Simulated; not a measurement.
# Li2S: optics and band edges

Aim: levels on a fine mesh, and what follows from them: optical spectra of independent particles, band edges or the Fermi surface. Runs: cell and atoms relaxed (PAW); reference run (PAW); unstrained (PAW); all lengths changed by -0.5 % (PAW); all lengths changed by +0.5 % (PAW); z strained by -0.5 %, x and y held (PAW); z strained by +0.5 %, x and y held (PAW); equal xy, yz and zx engineering shears of -0.5 % (PAW); equal xy, yz and zx engineering shears of +0.5 % (PAW).

The COD entry's cell or inner coordinates are ideal or old and differ from later refinements, so a difference from it is no clean test against experiment.

Computed with an electronic-structure code (DFT PBEsol, frozen-core PAW, scalar-relativistic unless said, unless a step's input says otherwise).

## Step 1: The structure to begin with

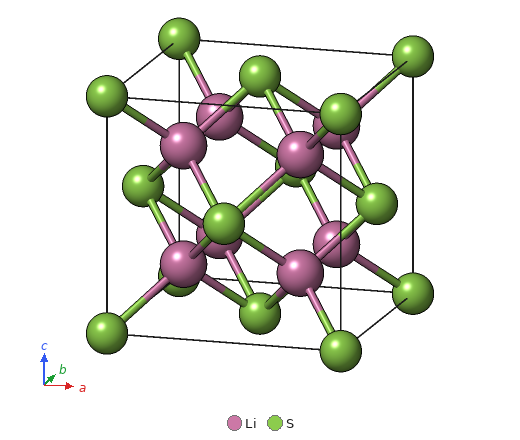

Start, viewed slightly off an axis; lithium pink, sulfur green. Atoms on the faces are drawn again on the opposite ones. The cell drawn here is the conventional one.

Coordinates:

```
Li S
1.0
     0.00000    2.84450    2.84450
     2.84450    0.00000    2.84450
     2.84450    2.84450    0.00000
Li S
2 1
Direct
  0.25000 0.25000 0.25000
  0.75000 0.75000 0.75000
  0.00000 0.00000 0.00000
```

Cartesian axes are those of the input's lattice vectors. The structure goes back to a database entry.

## Step 2: Cell and atoms relaxed, PAW

File input.yaml:

```yaml
crystal:
  lattice:
    - [0.0, 2.8445, 2.8445]
    - [2.8445, 0.0, 2.8445]
    - [2.8445, 2.8445, 0.0]
  atoms:
    - { symbol: Li, position: [0.25, 0.25, 0.25] }
    - { symbol: Li, position: [0.75, 0.75, 0.75] }
    - { symbol: S, position: [0.0, 0.0, 0.0] }
kpoints:
  mp_grid: { grid: [10, 10, 10] }
scf:
  occupations: { method: fermi_dirac, width: 0.1 }
hamiltonian:
  xc: pbesol
  pseudopotentials: { kind: paw }
relax:
  f_tol: 0.002
  max_steps: 80
  cell: {}
output:
  forces: true
  stress: true
```

Command:

```bash
$ dft run input.yaml --threads 2 --pin off --max-ram 6144MiB --backend cpu --events-out ev --progress --plain --runs-dir out
```

What it wrote:

```text
Engine: dft
Pseudopotentials: kind: paw
Pseudopotential: Li, paw, valence charge 3, recommended cutoff 420 eV (normal), Li.paw
Pseudopotential: S, paw, valence charge 6, recommended cutoff 420 eV (normal), S.paw
Functional definition: PBEsol
  exchange = pbesol_x
  correlation = pbesol_c
Crystal: 3 atoms, lattice volume = 46.031 Å³
Basis set: ecut = 420 eV, 893 PW (Γ), exchange–correlation on 54×54×54 points (8 copies of the dense FFT grid, shifted against one another)
Bands: 10, of which v1, the nominal top of the filled ones, is band 6 counted from 1 (5 counted from 0)
Symmetry: 48 space group operations
Space group: Fm-3m (ITA 225), of the structure as read, at distance tolerance 3.6e-5 Å
k-points: 47 of 1000
Non-local potential: Li, projectors of the file, l = 0: 3, l = 1: 2, l = 2: 1
Non-local potential: S, projectors of the file, l = 0: 2, l = 1: 2, l = 2: 2
PAW form: soft (Blöchl's): semilocal exchange-correlation on the pseudo side does not see the compensation charge
PAW frozen core: S, regenerated for the run's functional, and the local potential with it (the file was generated under x = pbe(κ = 0.804, μ = 0.2195149727645171), c = pbe(β = 0.06672455060314922))
PAW one-centre angular grid: Li, 110 points (default); XC on 64 Gauss nodes
PAW one-centre angular grid: S, 110 points (default); XC on 64 Gauss nodes
Initial density: superposition of atomic densities (neutral atoms: chi_scale 0, normalization atom), corrected by the library's trained network
Initial wavefunctions: pseudopotential atomic-orbital guess
Functional: x = pbesol(κ = 0.804, μ = 0.12345679012345678), c = pbesol(β = 0.046)
SCF iter   1: F=—  HF=-1294.963150 eV  |F-HF|=—  |Δ(HF+E_count)|=         —  Δρ=3.10e-3  dr2=6.45e-3  ethr=1.77e-3  ⟨swp⟩=5.1  Hψ=2869  notcnv=0
preconditioner: auto → none  [insulator: Δε(μ)=3.159 eV  Ē_g=10.808 eV  σ=0.100 eV  W_gap=1.00  n_scr=8 (ndim 8)  ℏωp=15.5 eV  f_vac=0.002  D(μ)=0.00/eV (n_scr^D=0)  ε∞_Penn≈3.1]
SCF iter   2: F=—  HF=-1294.959713 eV  |F-HF|=—  |Δ(HF+E_count)|=   3.44e-3  Δρ=9.94e-4  dr2=2.27e-4  ethr=5.37e-5  ⟨swp⟩=2.3  Hψ=1009  notcnv=0
SCF iter   3: F=—  HF=-1294.959523 eV  |F-HF|=—  |Δ(HF+E_count)|=   1.90e-4  Δρ=2.88e-4  dr2=3.20e-5  ethr=1.89e-6  ⟨swp⟩=2.0  Hψ=578  notcnv=0
SCF iter   4: F=—  HF=-1294.959456 eV  |F-HF|=—  |Δ(HF+E_count)|=   6.68e-5  Δρ=4.88e-5  dr2=6.14e-7  ethr=2.67e-7  ⟨swp⟩=2.6  Hψ=720  notcnv=0
iter 5 did not close the SCF: its close was put off for the readings that it lacked (scf_convergence_deferred on its scf_iter line)
SCF iter   5: F=-1294.959456 eV  HF=-1294.959456 eV  |F-HF|=3.82e-8  |Δ(HF+E_count)|=   3.06e-7  Δρ=8.24e-6  dr2=4.96e-8  ethr=5.12e-9  ⟨swp⟩=2.5  Hψ=677  notcnv=0
SCF iter   6: F=-1294.959456 eV  HF=-1294.959456 eV  |F-HF|=4.46e-11  |Δ(HF+E_count)|=   1.65e-8  Δρ=4.46e-7  dr2=8.11e-11  ethr=4.13e-10  ⟨swp⟩=2.3  Hψ=1591  notcnv=0
SCF 1 converged in 6 iterations: F = -1294.959456 eV  dr2 = 8.11e-11
relax step   1: F+E_penalty+E_count = -1294.95945642 eV  Δ(F+E_penalty+E_count) = +0.000e0 eV  max|allowed force component| = 8.481e-18 eV/Å  Δτ_max = 0.0000 Å  P = -0.732 GPa  Ω = 46.031 Å³  (6 SCF iters, dr2 threshold 1.00e-7 eV, accepted)
Crystal: 3 atoms, lattice volume = 45.519 Å³
Initial density: handed on by an earlier stage of this run
Initial wavefunctions: those handed on with the density
iter 1 solved again at ethr=2.06e-7 eV; its pass at ethr=3.10e-3 eV (dr2=2.48e-5 eV) is discarded
SCF iter   1: F=—  HF=-1294.961155 eV  |F-HF|=—  |Δ(HF+E_count)|=         —  Δρ=1.80e-4  dr2=2.40e-5  ethr=2.06e-7  ⟨swp⟩=2.1  Hψ=3464  notcnv=0
preconditioner: auto → none  [insulator: Δε(μ)=3.207 eV  Ē_g=10.895 eV  σ=0.100 eV  W_gap=1.00  n_scr=8 (ndim 8)  ℏωp=15.6 eV  f_vac=0.000  D(μ)=0.00/eV (n_scr^D=0)  ε∞_Penn≈3.0]
SCF iter   2: F=—  HF=-1294.961095 eV  |F-HF|=—  |Δ(HF+E_count)|=   5.98e-5  Δρ=9.16e-5  dr2=5.97e-6  ethr=2.00e-7  ⟨swp⟩=1.0  Hψ=470  notcnv=0
SCF iter   3: F=—  HF=-1294.961097 eV  |F-HF|=—  |Δ(HF+E_count)|=   1.28e-6  Δρ=2.09e-5  dr2=3.74e-7  ethr=4.98e-8  ⟨swp⟩=2.6  Hψ=600  notcnv=0
SCF iter   4: F=-1294.961097 eV  HF=-1294.961097 eV  |F-HF|=9.03e-10  |Δ(HF+E_count)|=   1.04e-7  Δρ=3.34e-6  dr2=3.59e-9  ethr=2.50e-9  ⟨swp⟩=4.0  Hψ=1335  notcnv=0
SCF 2 converged in 4 iterations: F = -1294.961097 eV  dr2 = 3.59e-9
relax step   2: F+E_penalty+E_count = -1294.96109663 eV  Δ(F+E_penalty+E_count) = -1.640e-3 eV  max|allowed force component| = 8.943e-17 eV/Å  Δτ_max = 0.0000 Å  P = -0.283 GPa  Ω = 45.519 Å³  energy of the carried Pulay correction = +1.175e-5 eV  (4 SCF iters, dr2 threshold 3.00e-7 eV, accepted)
Crystal: 3 atoms, lattice volume = 45.201 Å³
iter 1 solved again at ethr=8.17e-8 eV; its pass at ethr=3.10e-3 eV (dr2=9.80e-6 eV) is discarded
SCF iter   1: F=—  HF=-1294.961437 eV  |F-HF|=—  |Δ(HF+E_count)|=         —  Δρ=1.13e-4  dr2=9.53e-6  ethr=8.17e-8  ⟨swp⟩=2.1  Hψ=3420  notcnv=0
preconditioner: auto → none  [insulator: Δε(μ)=3.202 eV  Ē_g=10.927 eV  σ=0.100 eV  W_gap=1.00  n_scr=8 (ndim 8)  ℏωp=15.6 eV  f_vac=0.000  D(μ)=0.00/eV (n_scr^D=0)  ε∞_Penn≈3.0]
SCF iter   2: F=—  HF=-1294.961378 eV  |F-HF|=—  |Δ(HF+E_count)|=   5.89e-5  Δρ=5.81e-5  dr2=2.36e-6  ethr=7.94e-8  ⟨swp⟩=1.0  Hψ=470  notcnv=0
SCF iter   3: F=-1294.961379 eV  HF=-1294.961379 eV  |F-HF|=1.37e-7  |Δ(HF+E_count)|=   6.35e-7  Δρ=1.52e-5  dr2=1.95e-7  ethr=1.67e-9  ⟨swp⟩=3.0  Hψ=1737  notcnv=0
SCF 3 converged in 3 iterations: F = -1294.961379 eV  dr2 = 1.95e-7
relax step   3: F+E_penalty+E_count = -1294.96137850 eV  Δ(F+E_penalty+E_count) = -2.819e-4 eV  max|allowed force component| = 9.869e-17 eV/Å  Δτ_max = 0.0000 Å  P = +0.007 GPa  Ω = 45.201 Å³  energy of the carried Pulay correction = +1.910e-5 eV  (3 SCF iters, dr2 threshold 2.00e-7 eV, accepted)
Initial wavefunctions: pseudopotential atomic-orbital guess (no wavefunctions were taken with the density)
iter 1 solved again at ethr=8.07e-7 eV; its pass at ethr=3.10e-3 eV (dr2=9.68e-5 eV) is discarded
SCF iter   1: F=—  HF=-1294.961417 eV  |F-HF|=—  |Δ(HF+E_count)|=         —  Δρ=1.38e-5  dr2=1.66e-7  ethr=8.07e-7  ⟨swp⟩=2.1  Hψ=3951  notcnv=0
eigensolver tolerance schedule: the retry pair's looser diagonalisation over-reported the residual by 583.57 of it (diagonalisation noise at 0.18 of the residual, at the tolerance the schedule requests for it); recorded, not acted on — ethr = c·dr2/N_el stays at c = 1.0e-1
preconditioner: auto → none  [insulator: Δε(μ)=3.204 eV  Ē_g=10.928 eV  σ=0.100 eV  W_gap=1.00  n_scr=8 (ndim 8)  ℏωp=15.6 eV  f_vac=0.000  D(μ)=0.00/eV (n_scr^D=0)  ε∞_Penn≈3.0]
SCF iter   2: F=—  HF=-1294.961358 eV  |F-HF|=—  |Δ(HF+E_count)|=   5.91e-5  Δρ=2.75e-6  dr2=2.06e-9  ethr=1.38e-9  ⟨swp⟩=2.0  Hψ=752  notcnv=0
SCF iter   3: F=—  HF=-1294.961358 eV  |F-HF|=—  |Δ(HF+E_count)|=   2.92e-9  Δρ=1.41e-6  dr2=5.91e-10  ethr=1.00e-12  ⟨swp⟩=6.0  Hψ=1908  notcnv=0
SCF iter   4: F=-1294.961358 eV  HF=-1294.961358 eV  |F-HF|=4.55e-13  |Δ(HF+E_count)|=   1.19e-9  Δρ=6.77e-8  dr2=2.00e-12  ethr=1.00e-12  ⟨swp⟩=4.0  Hψ=2021  notcnv=0
SCF 4 converged in 4 iterations: F = -1294.961358 eV  dr2 = 2.00e-12
relax step   4: F+E_penalty+E_count = -1294.96135786 eV  Δ(F+E_penalty+E_count) = +2.064e-5 eV  max|allowed force component| = 8.789e-17 eV/Å  Δτ_max = 0.0000 Å  P = +0.008 GPa  Ω = 45.201 Å³  stress off target by 7.78e-3 GPa  SCF on the basis re-selected at this cell (its energy is not comparable with the rows above)  (4 SCF iters)
basis re-selected at this cell: Δ(F+E_penalty+E_count) = +2.064e-5 eV, ΔP = +0.001 GPa vs the last step (what re-selecting the basis moved, of the pressure what is left beyond the Pulay correction that the steps carried, after the strain that the cell walked since its last selection, with what the two solves' SCF thresholds leave and, on support functions, any second-order correction that the steps lacked; it is no measure of the basis error at this ecutwfc). This SCF's stress stands 7.78e-3 GPa from its target on what of the cell is left free (relax.cell.stress_tol is 5.00e-2 GPa) and its largest allowed force component is 8.79e-17 eV/Å (relax.f_tol is 2.00e-3 eV/Å): within both
SCF converged after 4 iterations
Free energy (F): -1294.961358 eV
Harris-Foulkes:  -1294.961358 eV  (|F-HF|=4.55e-13)
Internal energy: -1294.961358 eV  (E = F + TS)
E sigma→0 (E₀):  -1294.961358 eV
Fermi energy:    4.148515 eV
--- Per-component energies (eV) ---
  E_band       = -174.285600
  E_kinetic    = 152.716626
  E_local      = -363.938037  (includes V_loc(G=0)·N_el)
  E_nonlocal   = -37.747109
  E_hartree    = 110.038255
  E_xc         = -118.842966
  E_vxc        = -116.897936  (∫ρ·V_xc dr)
  E_paw        = -623.519511  (= ΣΔE_a)
  E_vpaw       = -28.495694  (= ΣTr[D̂ρ^β])
  E_aug_tail   = 0.000034  (compensation charges beyond the density's cutoff)
  E_ewald      = -413.730600
  E_core_change = 0.061949  (= ΣΔE_core)
  E_smearing   = -0.000000  (= −TS)
  E_closure    = -0.000000  (closes the sum)
  Σ components = -1294.961358   (vs F -1294.961358, Δ=0.00e0)
--- Forces (eV/Å), atoms counted from 1 ---
  atom   1  Li     0.00000000     0.00000000     0.00000000
  atom   2  Li    -0.00000000    -0.00000000    -0.00000000
  atom   3  S     -0.00000000     0.00000000    -0.00000000
  max |Σ_I F_I| component: 4.16e-17 eV/Å
--- Stress (GPa, compression-positive) ---
        0.007783       0.000000      -0.000000
       -0.000000       0.007783      -0.000000
       -0.000000       0.000000       0.007783
  P = ⅓ Tr σ = 0.0078 GPa (0.078 kbar)
--- Relaxed structure (3 steps of the walk, 3 accepted, 1 SCFs on fresh bases) ---
  F+E_penalty+E_count = -1294.96135786 eV   max|allowed force component| = 8.789e-17 eV/Å   (the final SCF, on the basis selected at the relaxed cell)
  cell:  # Å, volume = 45.2013 Å³
    - [1.0572896968258351e-33, 2.8273105275023926, 2.8273105275023926]
    - [2.8273105275023926, 7.571404380130792e-34, 2.8273105275023926]
    - [2.8273105275023926, 2.8273105275023926, 4.378835340769648e-35]
  atoms:
    - { symbol: Li, position: [0.25, 0.25, 0.25] }
    - { symbol: Li, position: [0.75, 0.75, 0.75] }
    - { symbol: S, position: [1.3423883301169797e-34, -1.972440996441587e-34, -6.041922956918807e-35] }
```

Wall time 2.3 s (2 threads of Arm Neoverse V2, shared host); peak memory 0.31 GiB.

Relaxation path:

```csv
step,energy from step 1 (eV/cell),largest force component (eV/Å),pressure (GPa),volume (Å³)
1,0.0000,0.0000,-0.73,46.03
2,-0.0016,0.0000,-0.28,45.52
3,-0.0019,0.0000,0.01,45.20
4,-0.0019,0.0000,0.01,45.20
```

Step 1 is the start. Step 4 repeats the geometry before on a plane-wave basis chosen anew for that cell, so the energy can jump there without any move; the table keeps such jumps.

| input's cell | before | after | change |
| --- | --- | --- | --- |
| a (Å) | 4.023 | 3.998 | -0.6 % |
| b (Å) | 4.023 | 3.998 | -0.6 % |
| c (Å) | 4.023 | 3.998 | -0.6 % |
| volume (Å³/atom) | 15.34 | 15.07 | -1.8 % |

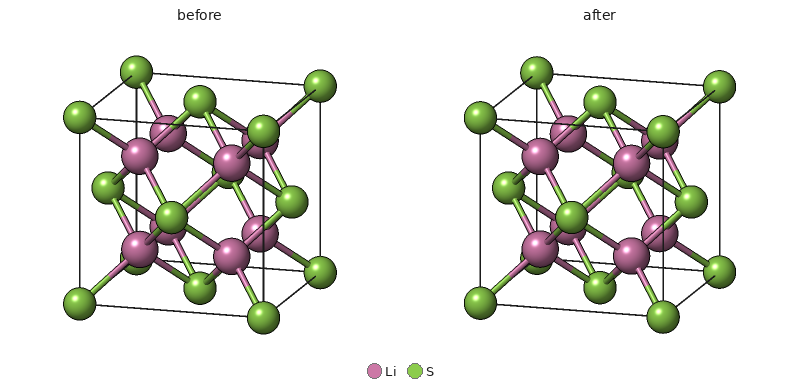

Before and after, at one scale.

## Step 3: Reference run, fine mesh, PAW

File input.yaml:

```yaml
crystal:
  lattice:
    - [0.0, 2.8273105275, 2.8273105275]
    - [2.8273105275, 0.0, 2.8273105275]
    - [2.8273105275, 2.8273105275, 0.0]
  atoms:
    - { symbol: Li, position: [0.25, 0.25, 0.25] }
    - { symbol: Li, position: [0.75, 0.75, 0.75] }
    - { symbol: S, position: [0.0, 0.0, 0.0] }
kpoints:
  mp_grid: { grid: [6, 6, 6] }
scf:
  occupations: { method: fixed }
hamiltonian:
  xc: pbesol
  pseudopotentials: { kind: paw }
output:
  forces: true
  stress: true
  eigenvalues: true
  eigenstates:
    nscf_kmesh: { grid: [10, 10, 10] }
    de_dk: true
    e_range: [-9, 13.20372262278]
  optics:
    e_range: [0, 30]
    de: 0.2
    sigma: 0.2
    bands: { spectra_wanted_up_to: 30 }
    nscf_kmesh: { grid: [10, 10, 10] }
checkpoint:
  write: ck
  write_wavefunctions: false
```

Command:

```bash
$ dft run input.yaml --threads 2 --pin off --max-ram 6144MiB --backend cpu --events-out ev --progress --plain --runs-dir out
```

What it wrote, cut to the lines that bear on the results:

```text
[...]
[... 4 set-up lines as earlier in the session ...]
[...]
Crystal: 3 atoms, lattice volume = 45.201 Å³
Basis set: ecut = 420 eV, 893 PW (Γ), exchange–correlation on 54×54×54 points (8 copies of the dense FFT grid, shifted against one another)
[...]
        0.000000      -0.000000       0.009862
  P = ⅓ Tr σ = 0.0099 GPa (0.099 kbar)
--- Band table (eV; the first three rows and the last of 16) ---
  k-point 0: bands = ["-41.0293", "-40.9795", "-8.6347", "2.4457", "2.4457", "2.4457", "6.6596", "8.5843", "8.5843", "8.5843"]
[...]
--- Fermi surface from the table of eigenstates not read: on its mesh, or on one of the eight of every second point, the electrons fill whole bands (an insulator's do; a metal wants a denser output.eigenstates.nscf_kmesh) ---
```

Run time: 7.2 s. Hardware: 2 threads of Arm Neoverse V2, shared host; peak memory 0.56 GiB.

Dielectric function (mesh 10×10×10, lines of 0.2 eV; smoothed further over energy, so single values depart from the program's file; independent particles, no excitons); n, R and the loss function are for light polarised along x:

```csv
E (eV),Re εxx,Im εxx,n,R,loss
1.0,4.50,0.00,2.12,0.129,0.000
2.2,4.84,0.00,2.20,0.140,0.000
3.4,5.67,0.00,2.38,0.167,0.000
4.6,8.68,0.95,2.95,0.245,0.013
5.8,7.47,7.18,2.99,0.311,0.067
7.0,1.48,12.29,2.63,0.435,0.080
8.2,-1.61,4.86,1.32,0.396,0.186
9.4,-2.32,3.28,0.92,0.463,0.203
10.6,-1.61,1.81,0.64,0.457,0.308
11.8,-1.23,1.05,0.44,0.496,0.403
13.0,-0.58,0.65,0.38,0.420,0.862
14.2,-0.09,0.52,0.47,0.239,1.872
15.4,0.06,0.54,0.55,0.169,1.825
16.6,-0.13,0.43,0.40,0.288,2.111
17.8,0.11,0.31,0.47,0.172,2.845
19.0,0.18,0.20,0.47,0.148,2.824
20.2,0.31,0.15,0.57,0.081,1.277
21.4,0.40,0.05,0.64,0.050,0.323
22.6,0.50,0.04,0.71,0.029,0.167
23.8,0.57,0.04,0.75,0.020,0.121
25.0,0.63,0.03,0.79,0.014,0.082
26.2,0.66,0.03,0.81,0.011,0.062
27.4,0.69,0.02,0.83,0.008,0.041
28.6,0.73,0.02,0.85,0.006,0.039
29.8,0.75,0.02,0.87,0.005,0.028
```

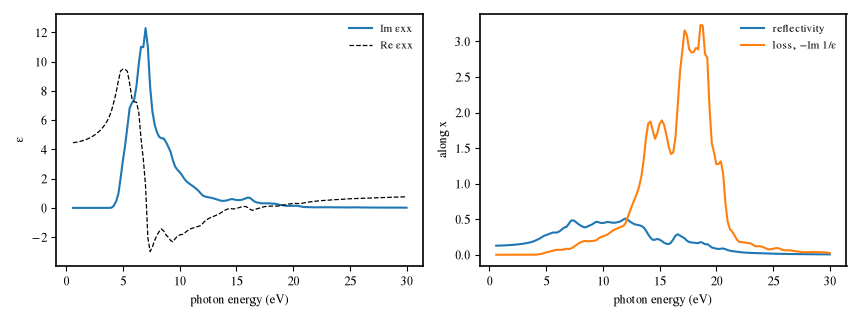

Dielectric function, reflectivity and loss function (mesh 10×10×10, lines of 0.2 eV).

On the fine mesh the gap is 3.204 eV and the least direct gap 4.214 eV.

## Step 4: Reference run, band extrema, PAW

File input.yaml:

```yaml
crystal:
  lattice:
    - [0.0, 2.8273105275, 2.8273105275]
    - [2.8273105275, 0.0, 2.8273105275]
    - [2.8273105275, 2.8273105275, 0.0]
  atoms:
    - { symbol: Li, position: [0.25, 0.25, 0.25] }
    - { symbol: Li, position: [0.75, 0.75, 0.75] }
    - { symbol: S, position: [0.0, 0.0, 0.0] }
kpoints:
  mp_grid: { grid: [6, 6, 6] }
scf:
  occupations: { method: fixed }
hamiltonian:
  xc: pbesol
  pseudopotentials: { kind: paw }
output:
  eigenstates:
    kpoints:
      - [0.0, -0.5, -0.5]
      - [0.0, -0.497750098, -0.497750098]
      - [0.0, -0.495500196, -0.495500196]
      - [0.0, -0.491000391, -0.491000391]
      - [0.002249902, -0.5, -0.497750098]
      - [0.004499804, -0.5, -0.495500196]
      - [0.008999609, -0.5, -0.491000391]
      - [0.002249902, -0.497750098, -0.5]
      - [0.004499804, -0.495500196, -0.5]
      - [0.008999609, -0.491000391, -0.5]
      - [0.001590921, -0.498409079, -0.496818158]
      - [0.003181842, -0.496818158, -0.493636316]
      - [0.006363684, -0.493636316, -0.487272631]
      - [0.003181842, -0.498409079, -0.498409079]
      - [0.006363684, -0.496818158, -0.496818158]
      - [0.012727369, -0.493636316, -0.493636316]
      - [0.002597963, -0.497402037, -0.497402037]
      - [0.005195927, -0.494804073, -0.494804073]
      - [0.010391853, -0.489608147, -0.489608147]
      - [-0.000918519, -0.500918519, -0.498162963]
      - [-0.001837037, -0.501837037, -0.496325925]
      - [-0.003674075, -0.503674075, -0.49265185]
      - [0.0, 0.0, 0.0]
      - [0.0, 0.002249902, 0.002249902]
      - [0.0, 0.004499804, 0.004499804]
      - [0.0, 0.008999609, 0.008999609]
      - [0.002249902, 0.0, 0.002249902]
      - [0.004499804, 0.0, 0.004499804]
      - [0.008999609, 0.0, 0.008999609]
      - [0.002249902, 0.002249902, 0.0]
      - [0.004499804, 0.004499804, 0.0]
      - [0.008999609, 0.008999609, 0.0]
      - [0.001590921, 0.001590921, 0.003181842]
      - [0.003181842, 0.003181842, 0.006363684]
      - [0.006363684, 0.006363684, 0.012727369]
      - [0.002597963, 0.002597963, 0.002597963]
      - [0.005195927, 0.005195927, 0.005195927]
      - [0.010391853, 0.010391853, 0.010391853]
      - [-0.000918519, -0.000918519, 0.001837037]
      - [-0.001837037, -0.001837037, 0.003674075]
      - [-0.003674075, -0.003674075, 0.00734815]
    de_dk: true
    e_range: [-3, 6.203501721664]
checkpoint:
  read: ck
  post_process_only: true
```

Command:

```bash
$ dft run input.yaml --threads 2 --pin off --max-ram 6144MiB --backend cpu --events-out ev --progress --plain --runs-dir out
```

What it wrote, cut to the lines that bear on the results:

```text
basis.xc_grid: this run sums the functional at the earlier run's level, 2; the deck as this run reads it gives 1
[...]
[... 4 set-up lines as earlier in the session ...]
[...]
Crystal: 3 atoms, lattice volume = 45.201 Å³
[...]
Frozen density: held to its close (this run's Kohn–Sham map moves it by 1.006 times the closing residual that it is held to, a close tighter than 2.5e-8 e/Å³ being held as that figure; up to 4 times is held)
Free energy (F): -1294.961090 eV
[...]
E sigma→0 (E₀):  -1294.961090 eV
Fermi energy:    2.445684 eV
[...]
--- Band table (eV; the first three rows and the last of 16) ---
  k-point 0: bands = ["-41.0293", "-40.9795", "-8.6347", "2.4457", "2.4457", "2.4457", "6.6596", "8.5843", "8.5843", "8.5843"]
[...]
```

It took 0.67 s on 2 threads of Arm Neoverse V2, shared host; peak memory 0.23 GiB.

Band extrema and masses (electron masses, negative for holes; branches count from the edge; one valley's masses where the edge lies off the axes):

```csv
side,k,valleys,level (eV),direction,branch,mass
conduction,X,3,3.204,100,1,0.622
conduction,X,3,3.204,010,1,0.330
conduction,X,3,3.204,001,1,0.330
conduction,X,3,3.204,110,1,0.431
conduction,X,3,3.204,111,1,0.391
valence,Γ,1,0.000,100,1,-0.914
valence,Γ,1,0.000,100,2,-0.914
valence,Γ,1,0.000,100,3,-0.466
valence,Γ,1,0.000,010,1,-0.914
valence,Γ,1,0.000,010,2,-0.914
valence,Γ,1,0.000,010,3,-0.466
valence,Γ,1,0.000,001,1,-0.914
valence,Γ,1,0.000,001,2,-0.914
valence,Γ,1,0.000,001,3,-0.466
valence,Γ,1,0.000,110,1,-7.052
valence,Γ,1,0.000,110,2,-0.914
valence,Γ,1,0.000,110,3,-0.323
valence,Γ,1,0.000,111,1,-2.178
valence,Γ,1,0.000,111,2,-2.178
valence,Γ,1,0.000,111,3,-0.293
```

(Continued in part 2 of 2.)
